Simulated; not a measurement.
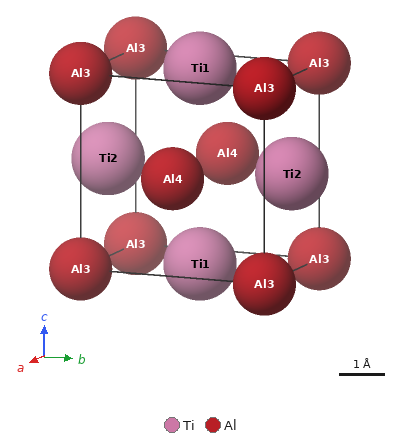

Figure 1. The structure as given in the input (spheres-only view of the cell of the calculation, seen slightly off an axis; atoms are numbered from 1 in the order of the input).

# Single-point calculation, with input and output: TiAl

- system: TiAl (Pm-3m, 4 atoms in the cell)
- method: DFT PBE, scalar-relativistic, plane waves, PAW, no spin polarisation

The structure derives from an entry of the Crystallography Open Database. It belongs to a series of runs on one base structure; here: bulk in the cell of the (1 1 0) plane. Figures and captions count atoms from 1; the log counts them from 0 in places.

The input:
```yaml
crystal:
  lattice:
    - [3.1863036829, 0.0, 0.0]
    - [0.0, 4.5061138822, 0.0]
    - [0.0, 0.0, 4.5061138822]
  atoms:
    - { symbol: Ti, position: [0.5, 0.5, 1.0] }
    - { symbol: Ti, position: [0.5, 1.0, 0.5] }
    - { symbol: Al, position: [0.0, 0.0, 0.0] }
    - { symbol: Al, position: [0.0, 0.5, 0.5] }
basis:
  ecutwfc: 420
kpoints:
  mp_grid: { grid: [10, 8, 8] }
hamiltonian:
  xc: pbe
scf:
  occupations: { method: gaussian, width: 0.1 }
output:
  forces: true
  stress: true
  eigenvalues: true
```

Launch command:
```bash
dft run input.yaml --threads 2 --pin off --max-ram 5120MiB --backend cpu --events-out ev --progress --plain --runs-dir out
```

Output:
```
Engine: dft, x86_64-unknown-linux-gnu
Pseudopotentials: kind: paw
Pseudopotential: Ti, paw, valence charge 12, recommended cutoff 420 eV (normal), Ti.paw
Pseudopotential: Al, paw, valence charge 3, recommended cutoff 420 eV (normal), Al.paw
Functional definition: PBE
  parameter kappa = 0.804
  parameter beta = 0.06672455060314922
  exchange = pbe_x(kappa = kappa, mu = beta*pi^2/3)
  correlation = pbe_c(beta = beta)
Crystal: 4 atoms, lattice volume = 64.698 Å³
Basis set: ecut = 420 eV, 1243 PW (Γ), exchange–correlation on 48×64×64 points (8 copies of the dense FFT grid, shifted against one another)
Bands: 19, of which v1, the nominal top of the filled ones, is band 15 counted from 1 (14 counted from 0)
Symmetry: 32 space group operations
Space group: Pm-3m (ITA 221), of the structure as read, at distance tolerance 4.0e-5 Å
k-points: 90 of 640
Non-local potential: Ti, projectors of the file, l = 0: 3, l = 1: 2, l = 2: 3, l = 3: 1
Non-local potential: Al, projectors of the file, l = 0: 2, l = 1: 2, l = 2: 1
PAW form: soft (Blöchl's): semilocal exchange-correlation on the pseudo side does not see the compensation charge
PAW one-centre angular grid: Ti, 590 points (default); XC on 64 Gauss nodes
PAW one-centre angular grid: Al, 110 points (default); XC on 64 Gauss nodes
Initial density: superposition of atomic densities (neutral atoms: chi_scale 0, normalization atom), corrected by the library's trained network
Initial wavefunctions: pseudopotential atomic-orbital guess
Functional: x = pbe(κ = 0.804, μ = 0.2195149727645171), c = pbe(β = 0.06672455060314922)
SCF iter   1: F=—  HF=-6075.418018 eV  |F-HF|=—  |Δ(HF+E_count)|=         —  Δρ=7.28e-3  dr2=4.50e-2  ethr=1.77e-3  ⟨swp⟩=5.4  Hψ=7993  notcnv=0
preconditioner: auto → Kerker (q_TF=auto, 2.400 Å⁻¹)  [metal: Δε(μ)=0.006 eV  Ē_g=3.737 eV  σ=0.100 eV  W_gap=0.03  n_scr=10 (ndim 8)  ℏωp=17.3 eV  f_vac=0.000  D(μ)=5.25/eV (n_scr^D=62)]
SCF iter   2: F=—  HF=-6075.409323 eV  |F-HF|=—  |Δ(HF+E_count)|=   8.69e-3  Δρ=2.58e-3  dr2=4.69e-3  ethr=1.50e-4  ⟨swp⟩=2.0  Hψ=2873  notcnv=0
SCF iter   3: F=—  HF=-6075.408388 eV  |F-HF|=—  |Δ(HF+E_count)|=   9.35e-4  Δρ=1.00e-3  dr2=7.49e-4  ethr=1.56e-5  ⟨swp⟩=2.1  Hψ=2116  notcnv=0
SCF iter   4: F=—  HF=-6075.408193 eV  |F-HF|=—  |Δ(HF+E_count)|=   1.95e-4  Δρ=2.05e-4  dr2=2.79e-5  ethr=2.50e-6  ⟨swp⟩=2.0  Hψ=2340  notcnv=0
SCF iter   5: F=—  HF=-6075.408186 eV  |F-HF|=—  |Δ(HF+E_count)|=   6.98e-6  Δρ=3.71e-5  dr2=7.02e-7  ethr=9.31e-8  ⟨swp⟩=2.0  Hψ=2376  notcnv=0
SCF iter   6: F=-6075.408186 eV  HF=-6075.408186 eV  |F-HF|=2.06e-9  |Δ(HF+E_count)|=   8.71e-8  Δρ=5.05e-6  dr2=1.17e-8  ethr=3.33e-10  ⟨swp⟩=5.6  Hψ=7215  notcnv=0
SCF 1 converged in 6 iterations: F = -6075.408186 eV  dr2 = 1.17e-8
  greatest PAW one-centre occupation: 0.999 electrons in one spin orbital (limit 2), on the Ti atom at site 1 (counted from 0), in its partial waves of l = 0
```

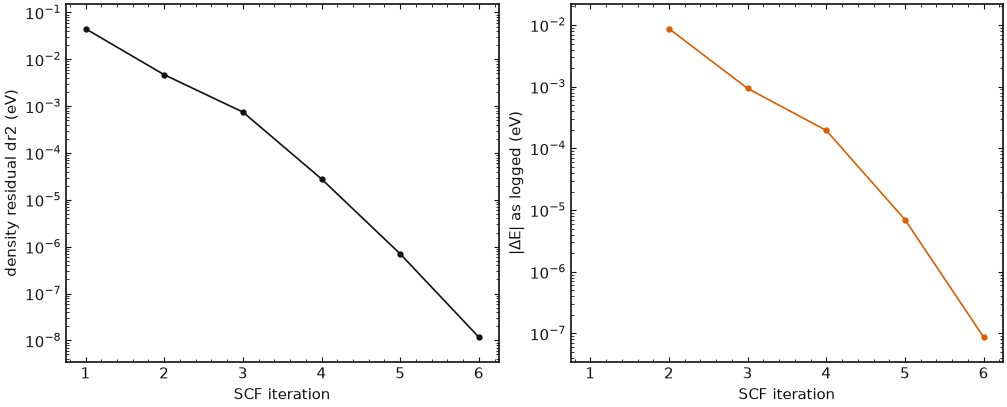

Figure 2. Convergence of the self-consistent field: density residual dr2 and size of the energy change against the SCF iteration. The residual falls at every step.

```
SCF converged after 6 iterations
Free energy (F): -6075.408186 eV
Harris-Foulkes:  -6075.408186 eV  (|F-HF|=2.06e-9)
Internal energy: -6075.381899 eV  (E = F + TS)
E sigma→0 (E₀):  -6075.395043 eV
Entropy (-TS):   -0.026287 eV (-6.572 meV/atom)
Fermi energy:    11.363440 eV
--- Per-component energies (eV) ---
  E_band       = -327.558846
  E_kinetic    = 592.611188
  E_local      = -2049.502013  (includes V_loc(G=0)·N_el)
  E_nonlocal   = 38.530303
  E_hartree    = 872.238551
  E_xc         = -275.367400
  E_vxc        = -303.063560  (∫ρ·V_xc dr)
  E_paw        = -3031.127039  (= ΣΔE_a)
  E_vpaw       = -350.612935  (= ΣTr[D̂ρ^β])
  E_aug_tail   = 0.000246  (compensation charges beyond the density's cutoff)
  E_ewald      = -2222.765736
  E_smearing   = -0.026287  (= −TS)
  E_closure    = -0.000000  (closes the sum)
  Σ components = -6075.408186   (vs F -6075.408186, Δ=0.00e0)
--- Forces (eV/Å), atoms counted from 1 ---
  atom   1  Ti     0.00000000    -0.00000000     0.00000000
  atom   2  Ti     0.00000000    -0.00000000     0.00000000
  atom   3  Al    -0.00000000     0.00000000    -0.00000000
  atom   4  Al    -0.00000000    -0.00000000     0.00000000
  max |Σ_I F_I| component: 1.68e-28 eV/Å
--- Stress (GPa, compression-positive) ---
        0.186514       0.000000       0.000000
        0.000000      -0.082777      -0.000000
        0.000000      -0.000000      -0.082777
  P = ⅓ Tr σ = 0.0070 GPa (0.070 kbar)
--- Band table (eV; the first three rows and the last of 90) ---
  k-point 0: bands = ["-45.5205", "-45.4922", "-21.8727", "-21.8727", "-21.7320", "-21.7296", "-21.7296", "-21.7027", "2.1193", "6.3664", "9.2580", "9.2580", "9.9012", "9.9349", "9.9371", "12.0710", "12.0710", "13.1558", "13.1558"]
  k-point 1: bands = ["-45.5194", "-45.4933", "-21.8680", "-21.8673", "-21.7358", "-21.7351", "-21.7309", "-21.7039", "2.2431", "6.2247", "8.7860", "9.2824", "9.9087", "9.9594", "10.4521", "12.0634", "12.1097", "12.9284", "13.0001"]
  k-point 2: bands = ["-45.5163", "-45.4963", "-21.8544", "-21.8519", "-21.7532", "-21.7507", "-21.7277", "-21.7070", "2.6081", "5.6887", "8.5782", "9.3522", "9.8295", "9.9876", "11.0114", "12.0567", "12.2210", "12.3491", "12.6867"]
  k-point 89: bands = ["-45.4922", "-45.4922", "-21.8752", "-21.8752", "-21.8727", "-21.8727", "-21.7003", "-21.7003", "6.3646", "6.3646", "9.2566", "9.2566", "9.2597", "9.2597", "9.9051", "9.9051", "12.0706", "12.0706", "12.0731"]
```

Results in brief:

| quantity | value |
| --- | --- |
| outcome | converged |
| space group (tolerance 0.01 Å) | Pm-3m (221) |
| electrons treated | 30 |
| free energy | −6075.4082 eV |
| Fermi energy | 11.363 eV |
| gap on the k-point mesh | none (metallic) |
| pressure | 0.01 GPa |
| largest force (length of the vector) | under 0.001 eV/Å |
| hardware | 2 threads of Intel Xeon (Granite Rapids), 32 GiB of memory available, shared host |
| wall time | 1.5 s (CPU time 2.7 s) |
| peak memory | 0.41 GiB |
